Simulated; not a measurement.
**Nudged elastic band of CH6BClOSi**

The run: nudged elastic band of CH6BClOSi. Method and program: RKS PBE0-D4/def2-SVP.

Figures and captions count atoms from 1; the log counts them from 0 in places.

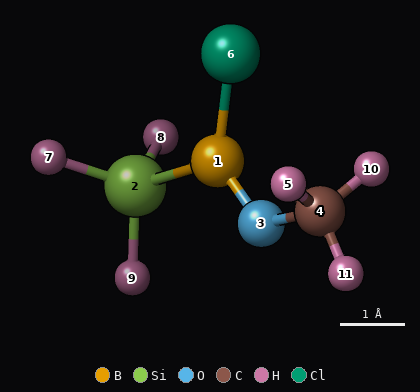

*The structure as given in the input (ball-and-stick view, seen at a tilt; atoms are numbered from 1 in the order of the input).*

Key numbers:

| quantity | value |
| --- | --- |
| outcome | converged |
| barrier, forward | 2.603 eV |
| barrier, backward | 0.427 eV |
| dipole moment (one image of the band) | 4.24 D |
| hardware | 8 threads of Intel Xeon, 31 GiB of memory available, shared host |
| wall time | 2.3 min (CPU time 15 min) |
| peak memory | 0.53 GiB |

The input:
```yaml
crystal:
  periodic: [false, false, false]
  atoms:
    - {symbol: B, position_ang: [0.151477, 0.274121, 0.296466]}
    - {symbol: Si, position_ang: [2.028435, -0.319462, 0.758640]}
    - {symbol: O, position_ang: [-0.579298, -0.393179, -0.601134]}
    - {symbol: C, position_ang: [-1.902479, -0.039233, -0.980985]}
    - {symbol: H, position_ang: [-1.920640, 0.957837, -1.424377]}
    - {symbol: Cl, position_ang: [-0.512421, 1.712324, 1.109099]}
    - {symbol: H, position_ang: [2.987395, 0.775216, 0.444720]}
    - {symbol: H, position_ang: [2.117842, -0.599267, 2.218038]}
    - {symbol: H, position_ang: [2.429862, -1.539635, 0.009054]}
    - {symbol: H, position_ang: [-2.568054, -0.054635, -0.116281]}
    - {symbol: H, position_ang: [-2.232220, -0.774088, -1.713339]}
basis:
  gaussian: {orbitals: def2-SVP}
hamiltonian: {xc: pbe0, dispersion: d4}
neb:
  images: 5
  climbing: true
  max_iterations: 40
  initial_path: idpp
  final_atoms:
    - {symbol: B, position_ang: [-0.102362, 0.781928, 0.298963]}
    - {symbol: Si, position_ang: [1.670425, -0.215111, 0.398043]}
    - {symbol: O, position_ang: [-1.196199, -0.352758, 0.229446]}
    - {symbol: C, position_ang: [-1.846383, -0.579063, -0.779936]}
    - {symbol: H, position_ang: [-0.230302, 1.423811, -0.717530]}
    - {symbol: Cl, position_ang: [-0.471097, 1.736794, 1.807328]}
    - {symbol: H, position_ang: [2.794774, 0.760611, 0.361302]}
    - {symbol: H, position_ang: [1.814631, -1.050987, 1.623646]}
    - {symbol: H, position_ang: [1.827813, -1.128869, -0.778905]}
    - {symbol: H, position_ang: [-1.751370, 0.069260, -1.656351]}
    - {symbol: H, position_ang: [-2.510032, -1.445616, -0.786105]}
```

Run as:
```bash
dft run in.yaml --threads 8 --pin off --events-out ev --progress --plain --max-ram 19148MiB
```

Log:
```
Functional definition: PBE0
  name "PBE0"
  cite "Adamo & Barone, J. Chem. Phys. 110, 6158 (1999) doi:10.1063/1.478522"
  cite "Perdew, Burke & Ernzerhof, Phys. Rev. Lett. 77, 3865 (1996) doi:10.1103/PhysRevLett.77.3865"
  parent pbe
  parameter a = 0.25
  parameter kappa = 0.804
  parameter beta = 0.06672455060314922
  exchange = (1 - a)*pbe_x(kappa = kappa, mu = beta*pi^2/3) + a*exact_x
  correlation = pbe_c(beta = beta)
1150 factors; integrals over basis functions are off by at most 2.8e-4 eV
mean field evaluation 1: about -24235.9976 eV, gradient 3.8e1 eV
mean field evaluation 2: about -24232.1532 eV, gradient 5.9e1 eV
mean field evaluation 4: about -24239.0648 eV, gradient 2.2e0 eV
mean field evaluation 8: about -24239.1144 eV, gradient 1.2e-1 eV
mean field evaluation 16: about -24239.1145 eV, gradient 6.8e-6 eV
mean field -24239.11446182 eV, -890.7710266100 hartree, gradient 6.8e-6 eV, S^2 0.000000; 0 other end points of the search recorded, 0 dependent functions left out
the calculation of the forces begins
reference -24239.11449050 eV, -890.7710276638 hartree; 28, 28 occupied and 80, 80 virtual orbitals, 1150 factors
1150 factors; integrals over basis functions are off by at most 1.0e-3 eV
mean field evaluation 32: about -24236.9282 eV, gradient 3.6e-5 eV
mean field -24236.92819598 eV, -890.6906828221 hartree, gradient 3.6e-5 eV, S^2 0.000000; 0 other end points of the search recorded, 0 dependent functions left out
[... from here on the field's lines of each further geometry are left out, up to the last ...]
WARN: NEB end point (image 0): max|allowed force component| = 4.979e-1 eV/Å (the criterion of neb.relax_end_points is 1.000e-2). That is over neb.f_tol: it is no minimum, so the barrier can be far off. Relax it first
WARN: NEB end point (image 6): max|allowed force component| = 3.092e-1 eV/Å (the criterion of neb.relax_end_points is 1.000e-2). That is over neb.f_tol: it is no minimum, so the barrier can be far off. Relax it first
NEB iter   1: max|band force component| = 4.235e0 eV/Å  barrier→ = 5.0576 eV  barrier← = 2.8822 eV  Δτ_max = 0.2000 Å  (190 SCF iters)
NEB iter   2: max|band force component| = 3.214e0 eV/Å  barrier→ = 4.0340 eV  barrier← = 1.8586 eV  Δτ_max = 0.2000 Å  (154 SCF iters)
NEB iter   3: max|band force component| = 2.794e0 eV/Å  barrier→ = 3.1582 eV  barrier← = 0.9828 eV  Δτ_max = 0.2000 Å  (151 SCF iters)
NEB iter   4: max|band force component| = 2.008e0 eV/Å  barrier→ = 2.6895 eV  barrier← = 0.5141 eV  Δτ_max = 0.2000 Å  (154 SCF iters)
NEB iter   5: max|band force component| = 1.265e0 eV/Å  barrier→ = 2.6759 eV  barrier← = 0.5005 eV  Δτ_max = 0.1062 Å  (154 SCF iters)
NEB iter   6: max|band force component| = 7.440e-1 eV/Å  barrier→ = 2.5988 eV  barrier← = 0.4235 eV  Δτ_max = 0.1155 Å  (154 SCF iters)
NEB iter   7: max|band force component| = 7.894e-1 eV/Å  barrier→ = 2.5574 eV  barrier← = 0.3820 eV  Δτ_max = 0.0579 Å  (151 SCF iters)
NEB iter   8: max|band force component| = 4.527e-1 eV/Å  barrier→ = 2.5356 eV  barrier← = 0.3602 eV  CI = image 4  Δτ_max = 0.0581 Å  (152 SCF iters)
NEB iter   9: max|band force component| = 5.697e-1 eV/Å  barrier→ = 2.5635 eV  barrier← = 0.3882 eV  CI = image 4  Δτ_max = 0.0581 Å  (149 SCF iters)
NEB iter  10: max|band force component| = 5.717e-1 eV/Å  barrier→ = 2.5823 eV  barrier← = 0.4069 eV  CI = image 4  Δτ_max = 0.0581 Å  (155 SCF iters)
NEB iter  11: max|band force component| = 5.619e-1 eV/Å  barrier→ = 2.5986 eV  barrier← = 0.4232 eV  CI = image 4  Δτ_max = 0.0581 Å  (153 SCF iters)
NEB iter  12: max|band force component| = 4.118e-1 eV/Å  barrier→ = 2.6041 eV  barrier← = 0.4287 eV  CI = image 4  Δτ_max = 0.0527 Å  (144 SCF iters)
NEB iter  13: max|band force component| = 4.157e-1 eV/Å  barrier→ = 2.6094 eV  barrier← = 0.4340 eV  CI = image 4  Δτ_max = 0.0263 Å  (151 SCF iters)
NEB iter  14: max|band force component| = 2.067e-1 eV/Å  barrier→ = 2.6033 eV  barrier← = 0.4279 eV  CI = image 4  Δτ_max = 0.0524 Å  (140 SCF iters)
NEB iter  15: max|band force component| = 1.232e-1 eV/Å  barrier→ = 2.6035 eV  barrier← = 0.4281 eV  CI = image 4  Δτ_max = 0.0522 Å  (152 SCF iters)
NEB iter  16: max|band force component| = 6.198e-1 eV/Å  barrier→ = 2.6030 eV  barrier← = 0.4276 eV  CI = image 4  Δτ_max = 0.0263 Å  (147 SCF iters)
NEB iter  17: max|band force component| = 1.694e-1 eV/Å  barrier→ = 2.6027 eV  barrier← = 0.4273 eV  CI = image 4  Δτ_max = 0.0518 Å  (144 SCF iters)
NEB iter  18: max|band force component| = 1.029e0 eV/Å  barrier→ = 2.6026 eV  barrier← = 0.4272 eV  CI = image 4  Δτ_max = 0.0260 Å  (137 SCF iters)
NEB iter  19: max|band force component| = 3.375e-1 eV/Å  barrier→ = 2.6025 eV  barrier← = 0.4271 eV  CI = image 4  Δτ_max = 0.0390 Å  (131 SCF iters)
NEB iter  20: max|band force component| = 5.815e-2 eV/Å  barrier→ = 2.6025 eV  barrier← = 0.4271 eV  CI = image 4  Δτ_max = 0.0216 Å  (124 SCF iters)
NEB iter  21: max|band force component| = 8.788e-2 eV/Å  barrier→ = 2.6025 eV  barrier← = 0.4271 eV  CI = image 4  Δτ_max = 0.0108 Å  (130 SCF iters)
NEB iter  22: max|band force component| = 5.533e-2 eV/Å  barrier→ = 2.6025 eV  barrier← = 0.4271 eV  CI = image 4  Δτ_max = 0.0108 Å  (113 SCF iters)
NEB iter  23: max|band force component| = 1.377e-1 eV/Å  barrier→ = 2.6025 eV  barrier← = 0.4271 eV  CI = image 4  Δτ_max = 0.0054 Å  (115 SCF iters)
the calculation of the forces begins
reference -24236.49584505 eV, -890.6747942187 hartree; 28, 28 occupied and 80, 80 virtual orbitals, 1150 factors
these checks for a lower state are left out or cut short: stability, starts, cluster_reference, orbital_swaps, neighbouring_geometries, increment
1150 factors; integrals over basis functions are off by at most 1.1e-3 eV
mean field -24236.49037048 eV, -890.6745930319 hartree, gradient 1.1e-6 eV, S^2 0.000000; 0 other end points of the search recorded, 0 dependent functions left out
the calculation of the forces begins
reference -24236.49039863 eV, -890.6745940664 hartree; 28, 28 occupied and 80, 80 virtual orbitals, 1150 factors
NEB iter  24: max|band force component| = 3.669e-2 eV/Å  barrier→ = 2.6025 eV  barrier← = 0.4271 eV  CI = image 4  CI's point: of a kind that is not told: the force calls were inconclusive, a negative curvature could not be distinguished from the path's own, the only one lies far off the path, or fixed occupations may fill a level only in part  Δτ_max = 0.0000 Å  (2086 SCF iters)
```

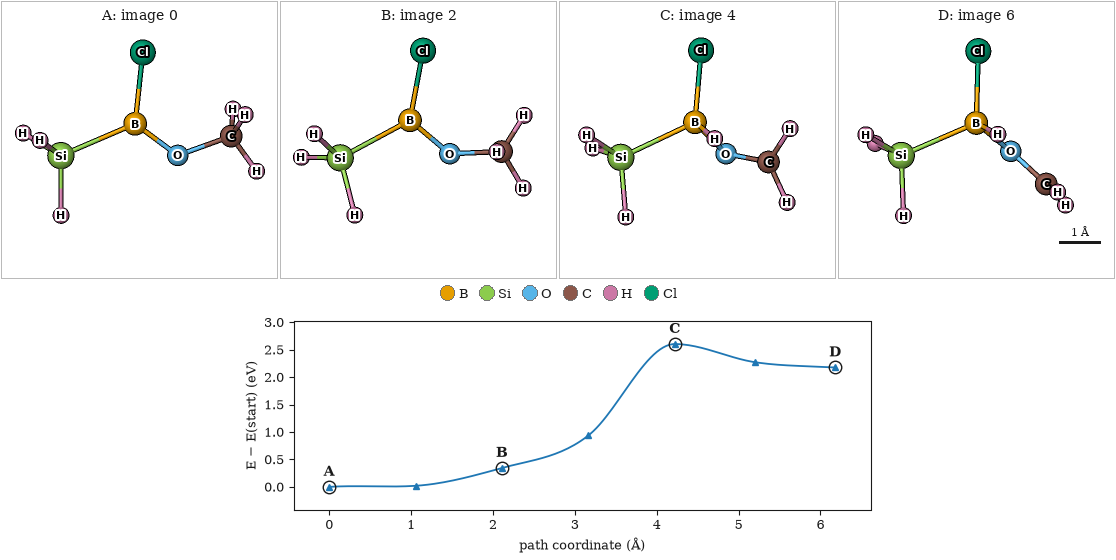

*Images of the last band (counted from 0; ball-and-stick, seen on its broad side) above the energy along the path; the line is a cubic interpolation that uses the forces.*

The highest image is number 4, 2.602 eV above the start and 0.427 eV above the end (the climbing image); the end lies 2.175 eV above the start. The path is 6.18 Å long. The band converged in 24 iterations. The end points carry forces over 0.1 eV/Å, so they aren't fully relaxed minima and the barriers are approximate.

```
Total energy: -24236.71670091 eV, -890.6829105218 hartree
Atom 0 at    -0.223192     0.533671     0.254425 Å, force     0.001313    -0.000989     0.002477 eV/Å
Atom 1 at     1.754910     0.052696     0.292065 Å, force    -0.000134     0.000080    -0.000019 eV/Å
Atom 2 at    -0.918319    -0.891842     0.374499 Å, force     0.000900     0.001607     0.000982 eV/Å
Atom 3 at    -1.760394    -0.714301    -0.537594 Å, force    -0.001224    -0.000605    -0.003710 eV/Å
Atom 4 at    -0.414151     0.902307    -0.918279 Å, force    -0.000479     0.000519    -0.001715 eV/Å
Atom 5 at    -0.892018     1.661789     1.493589 Å, force     0.000028     0.000151     0.000014 eV/Å
Atom 6 at     2.576551     1.287056     0.090521 Å, force    -0.000080    -0.000138     0.000294 eV/Å
Atom 7 at     2.149682    -0.582980     1.589181 Å, force    -0.000249    -0.000052    -0.000237 eV/Å
Atom 8 at     2.075503    -0.904495    -0.816314 Å, force     0.000079     0.000088    -0.000053 eV/Å
Atom 9 at    -2.422182     0.166318    -0.536404 Å, force     0.000072    -0.000242     0.001065 eV/Å
Atom 10 at    -1.926491    -1.510221    -1.285787 Å, force    -0.000227    -0.000418     0.000902 eV/Å
Dipole moment:    -0.583934    -0.411053    -0.519580 e Å
```

The last band as extended XYZ (Å, eV, eV/Å):
```
11
Properties=species:S:1:pos:R:3:forces:R:3 image=0 energy=-24239.31916
B     0.1515    0.2741    0.2965    0.0619  -0.0579  -0.0211
Si    2.0284   -0.3195    0.7586   -0.1398   0.0334  -0.0411
O    -0.5793   -0.3932   -0.6011   -0.1924   0.0916  -0.0193
C    -1.9025   -0.0392   -0.9810    0.4979  -0.1687   0.1138
H    -1.9206    0.9578   -1.4244   -0.0341   0.2781  -0.1210
Cl   -0.5124    1.7123    1.1091   -0.0486   0.0504   0.0172
H     2.9874    0.7752    0.4447    0.1136   0.1051  -0.0243
H     2.1178   -0.5993    2.2180    0.0279  -0.0315   0.1512
H     2.4299   -1.5396    0.0091    0.0547  -0.1238  -0.0694
H    -2.5681   -0.0546   -0.1163   -0.2056   0.0101   0.2264
H    -2.2322   -0.7741   -1.7133   -0.1354  -0.1870  -0.2123
11
Properties=species:S:1:pos:R:3:forces:R:3 image=1 energy=-24239.29972
B     0.0919    0.2756    0.4514    0.0156  -0.0003  -0.0348
Si    2.0314   -0.2345    0.7235    0.0136  -0.0038   0.0097
O    -0.6010   -0.4147   -0.4584    0.0315   0.0211  -0.0678
C    -1.8751   -0.1057   -0.9753   -0.0195   0.0071  -0.0067
H    -1.7580    0.5994   -1.8119   -0.0716   0.0104  -0.0247
Cl   -0.6476    1.6478    1.3140    0.0036  -0.0221  -0.0010
H     2.8971    0.9785    0.5815    0.0145  -0.0034   0.0200
H     2.2866   -0.8299    2.0720   -0.0109   0.0121   0.0251
H     2.4270   -1.2277   -0.3228    0.0437  -0.0153   0.0277
H    -2.5328    0.3460   -0.2186    0.0099  -0.0062   0.0368
H    -2.3196   -1.0348   -1.3555   -0.0304   0.0003   0.0157
11
Properties=species:S:1:pos:R:3:forces:R:3 image=2 energy=-24238.97491
B    -0.0218    0.2768    0.6973    0.0609  -0.0151   0.0119
Si    1.9515   -0.1406    0.6215    0.0696  -0.0244   0.1002
O    -0.7906   -0.6030    0.0406    0.1071   0.0487  -0.1699
C    -1.7618   -0.2077   -0.8980   -0.0830   0.0201  -0.0429
H    -1.2869    0.4860   -1.6084   -0.2164   0.0097  -0.1633
Cl   -0.7128    1.7849    1.3369    0.0253   0.0006  -0.0527
H     2.7632    1.0966    0.4004    0.0305   0.0020   0.0777
H     2.4250   -0.8444    1.8475    0.1353  -0.0260   0.0760
H     2.1429   -1.0399   -0.5632    0.0589   0.0040   0.0743
H    -2.6226    0.2966   -0.4365   -0.0664  -0.0271   0.0872
H    -2.0862   -1.1054   -1.4383   -0.1217   0.0075   0.0014
11
Properties=species:S:1:pos:R:3:forces:R:3 image=3 energy=-24238.38270
B    -0.1602    0.3058    0.6739    0.0759  -0.3934   0.7048
Si    1.8025   -0.0134    0.3609    0.0926   0.0262   0.0384
O    -0.9976   -0.7531    0.4429   -0.0525   0.1677   0.1713
C    -1.5761   -0.3155   -0.7708    0.3372   0.5279  -0.3042
H    -0.8364    0.4323   -1.2242   -0.8183  -0.8335  -0.5117
Cl   -0.8129    1.7507    1.4709    0.0720   0.1074  -0.0281
H     2.6528    1.1968    0.1785    0.0414   0.0465   0.0143
H     2.1774   -0.7036    1.6366    0.1646  -0.0170  -0.0016
H     2.0357   -0.9675   -0.7692   -0.0302   0.0368   0.0049
H    -2.4952    0.2604   -0.5895   -0.1641  -0.0331   0.0122
H    -1.7900   -1.1929   -1.4101    0.2814   0.3645  -0.1002
11
Properties=species:S:1:pos:R:3:forces:R:3 image=4 energy=-24236.71667
B    -0.2232    0.5337    0.2544    0.0013  -0.0010   0.0025
Si    1.7549    0.0527    0.2921   -0.0001   0.0001   0.0000
O    -0.9183   -0.8918    0.3745    0.0009   0.0016   0.0010
C    -1.7604   -0.7143   -0.5376   -0.0012  -0.0006  -0.0037
H    -0.4142    0.9023   -0.9183   -0.0005   0.0005  -0.0017
Cl   -0.8920    1.6618    1.4936    0.0000   0.0002   0.0000
H     2.5766    1.2871    0.0905   -0.0001  -0.0001   0.0003
H     2.1497   -0.5830    1.5892   -0.0002  -0.0001  -0.0002
H     2.0755   -0.9045   -0.8163    0.0001   0.0001  -0.0001
H    -2.4222    0.1663   -0.5364    0.0001  -0.0002   0.0011
H    -1.9265   -1.5102   -1.2858   -0.0002  -0.0004   0.0009
11
Properties=species:S:1:pos:R:3:forces:R:3 image=5 energy=-24237.04744
B    -0.1677    0.6421    0.2471    0.0298   0.0345  -0.0033
Si    1.8083    0.1716    0.2389    0.0060   0.0132   0.0075
O    -0.9043   -0.8032    0.2160   -0.0401   0.0402  -0.0611
C    -1.8645   -0.9095   -0.5331    0.0018  -0.0371  -0.0354
H    -0.5303    1.1588   -0.7974   -0.0203   0.0849   0.0309
Cl   -0.7886    1.5030    1.7266    0.0362  -0.0419   0.0633
H     2.6214    1.4095    0.0172    0.0297   0.0018   0.0077
H     2.2696   -0.4722    1.5118    0.0115  -0.0023  -0.0017
H     2.1306   -0.7801   -0.8809    0.0226   0.0133   0.0034
H    -2.3349   -0.0074   -0.9597    0.0311  -0.0215  -0.1414
H    -2.2397   -1.9127   -0.7867   -0.1083  -0.0850   0.1302
11
Properties=species:S:1:pos:R:3:forces:R:3 image=6 energy=-24237.14379
B    -0.2457    0.7896    0.1658   -0.0215  -0.0433   0.2429
Si    1.6836    0.1689    0.3633   -0.1268   0.0274  -0.0234
O    -1.1069   -0.5217    0.3324    0.1411   0.1186   0.1012
C    -1.7094   -1.0359   -0.5978    0.0327   0.0031   0.1212
H    -0.4988    1.2101   -0.9391   -0.0289   0.0635  -0.2667
Cl   -0.7778    1.9077    1.5035    0.0017   0.0504   0.0850
H     2.6040    1.3135    0.1178    0.1007   0.1089  -0.0202
H     1.9905   -0.4000    1.7064    0.0338  -0.0564   0.1321
H     2.0025   -0.8908   -0.6468    0.0494  -0.1056  -0.0935
H    -1.7438   -0.5437   -1.5745   -0.0173   0.1341  -0.3092
H    -2.1982   -1.9976   -0.4311   -0.1649  -0.3006   0.0306
```
